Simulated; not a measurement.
# TiOF₂: reading failed and doubtful runs

Aim: try 3 inputs for TiOF₂ as typed, read how each ends, and find what has to change.

Computed with an electronic-structure code, Gaussian basis. Level: the settings change from run to run.

## (1) The relaxed structure

The geometry comes from an earlier relaxation with PBE0-D4 in a triple-zeta def2 set; it is a stationary point.

SMILES `[O]=[Ti]([F])[F]`, 4 atoms, charge 0, spin multiplicity 1.

Atoms are counted from 1 here; the program's logs count them from 0.

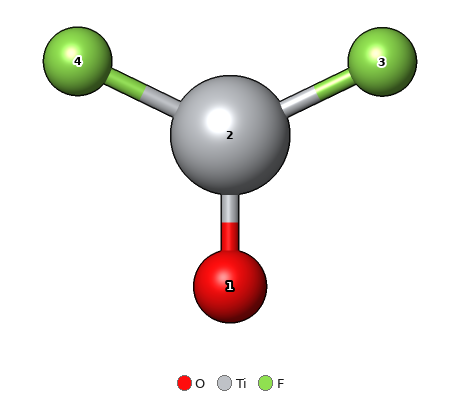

The structure; oxygen red, titanium light grey, fluorine green; atoms are numbered from 1 in the order of the file.

## (2) Try 1

in.yaml

```yaml
crystal:
  periodic: [false, false, false]
  atoms:
    - {symbol: O, position_ang: [0.045723, 0.470877, 1.512440]}
    - {symbol: Ti, position_ang: [-0.057734, -0.034398, 0.006513]}
    - {symbol: F, position_ang: [0.835050, -1.536346, -0.374152]}
    - {symbol: F, position_ang: [-0.823039, 1.099877, -1.144801]}
basis:
  gaussian: {orbitals: cc-pVTZ}
magnetization: {spin_polarized: true, initial_magnetization: 2}
hamiltonian: {xc: {name: revPBE0}, dispersion: d3bj}
accuracy: high
scf: {max_iter: 3}
output: {forces: true}
```

Started as:

```bash
dft run in.yaml --threads 4 --pin off --events-out ev --progress --plain --max-ram 10444MiB
```

Standard output:

```text
Error: invalid value for `basis.gaussian`: such a run doesn't read scf.max_iter; remove what it names
```

Wall time 0.05 s (4 threads of Intel Xeon Platinum 8259CL at 2.50GHz, shared host).

**Diagnosis.** Refused before any calculation. The input holds a key that doesn't belong there. It also asks for charge 0 and multiplicity 3, another species or state than the molecule above. To mend it, remove the key, or spell it as the input reference has it, and set charge and spin to those of the species named.

## (3) Try 2

in.yaml

```yaml
crystal:
  periodic: [false, false, false]
  atoms:
    - {symbol: O, position_ang: [0.094142, 0.515363, 1.509523]}
    - {symbol: Ti, position_ang: [0.000807, -0.055085, 0.036918]}
    - {symbol: F, position_ang: [0.814676, -1.542094, -0.371113]}
    - {symbol: F, position_ang: [-0.781162, 1.097716, -1.119384]}
basis:
  gaussian: {orbitals: def2-mTZVP, fitting: {mean_field: cc-pVTZ-jkfit}}
total_charge: 4
hamiltonian: {xc: {name: B2GP-PLYP}}
output: {forces: true}
```

Launched as before.

Standard output:

```text
Functional definition: B2GP-PLYP
  name "B2GP-PLYP"
  cite "Karton, Tarnopolsky, Lamère, Schatz & Martin, J. Phys. Chem. A 112, 12868 (2008) doi:10.1021/jp801805p"
  cite "Becke, Phys. Rev. A 38, 3098 (1988) doi:10.1103/PhysRevA.38.3098"
  cite "Lee, Yang & Parr, Phys. Rev. B 37, 785 (1988) doi:10.1103/PhysRevB.37.785"
  parameter a = 0.65
  parameter c = 0.36
  exchange = (1 - a)*b88_x + a*exact_x
  correlation = (1 - c)*lyp_c + c*(mp2_os + mp2_ss)
Error: <dir> the basis set cc-pVTZ-JKFIT has no functions for Ti
```

Wall time 0.1 s (4 threads of Intel Xeon Platinum 8259CL at 2.50GHz, shared host).

**Diagnosis.** The program refused the input. The fitting set named has no entry for an element of this molecule. Cure: leave the fitting key out, or name a set that covers all elements and suits the basis. The input also asks for charge 4 and multiplicity 1, not those of the species named; set them back first. Its coordinates are also moved off the relaxed structure.

## (4) Try 3

in.yaml

```yaml
crystal:
  periodic: [false, false, false]
  atoms:
    - {symbol: O, position_ang: [0.076654, 0.451567, 1.469557]}
    - {symbol: Ti, position_ang: [-0.047445, 0.060695, -0.124967]}
    - {symbol: F, position_ang: [0.674058, -1.526019, -0.483750]}
    - {symbol: F, position_ang: [-0.953854, 1.048202, -1.051454]}
basis:
  gaussian: {orbitals: pcseg-2}
hamiltonian: {xc: {name: PBE0}, dispersion: d2}
accuracy: high
```

Same command.

Standard output:

```text
Error: YAML parse error: error: line 10 column 45: hamiltonian.dispersion: `d2` is not `none`, `rvv10`, `d3bj`, `d3bjatm`, `d4` or a map `{method: …, s8: …, a1: …, a2_bohr: …}` (numbers without units, a2 in bohr) or `{method: …, functional: …}`
  --> <input>:10:45
   |
 8 | basis:
 9 |   gaussian: {orbitals: pcseg-2}
10 | hamiltonian: {xc: {name: PBE0}, dispersion: d2}
   |                                             ^ hamiltonian.dispersion: `d2` is not `none`, `rvv10`, `d3bj`, `d3bjatm`, `d4` or a map `{method: …, s8: …, a1: …, a2_bohr: …}` (numbers without units, a2 in bohr) or `{method: …, functional: …}`
11 | accuracy: high
   |
```

It took 0.05 s on 4 threads of Intel Xeon Platinum 8259CL at 2.50GHz, shared host.

**Diagnosis.** The program refused the input. d2 isn't among the dispersion terms that the program offers. Its coordinates are also moved off the relaxed structure. Cure: name d3bj, d3bjatm, d4 or rvv10, or leave the key out.

## (5) How the tries ended

```
try                 level    ended                                                               cause    time
  1       revPBE0/cc-pVTZ  refused                     the input holds a key that doesn't belong there  0.05 s
  2  B2GP-PLYP/def2-mTZVP  refused  the fitting set named has no entry for an element of this molecule   0.1 s
  3          PBE0/pcseg-2  refused         d2 isn't among the dispersion terms that the program offers  0.05 s
```

**Reading.** 3 refused. A refusal costs next to no computing time.
